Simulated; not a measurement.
# Bands of MgO along high-symmetry lines

MgO in the hexagonal space group P6₃mc; a = 3.303 Å and c = 5.022 Å. The plot shows bands computed with PBEsol (a plane-wave cutoff of 420 eV and 9 × 9 × 6 k-points). Dots are the computed points. Zero is the top of the valence band.

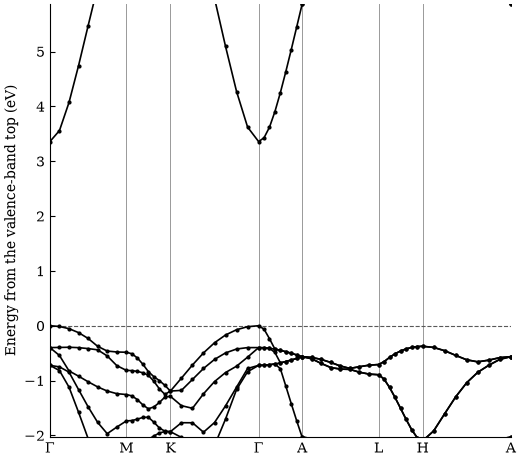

Both band edges lie at Γ on this path. The smallest gap on the path, 3.36 eV, is a vertical one to within 0.01 eV. PBEsol as a rule gives too small a gap, so the measured one is probably larger. This is not the usual form of MgO, which has the space group Fm3̄m.

| point | highest filled (eV) | lowest empty (eV) | difference (eV) |
| --- | --- | --- | --- |
| Γ | 0.00 | 3.36 | 3.36 |
| M | −0.48 | 7.66 | 8.14 |
| K | −1.19 | 8.18 | 9.37 |
| A | −0.56 | 5.86 | 6.43 |
| L | −0.71 | 7.24 | 7.94 |
| H | −0.37 | 8.34 | 8.71 |

Some of these levels lie outside the frame of the plot.

Run times and hardware (PBEsol, MgO, 4 atoms, k-mesh 9×9×6, cutoff 420 eV), all on 2 threads of Arm Neoverse V2, shared host:

| run | dense mesh | wall time |
| --- | --- | --- |
| cell relaxation | – | 17 s |
| SCF, dense-mesh levels and bands, from a saved state | 24×24×12 | 21 s |
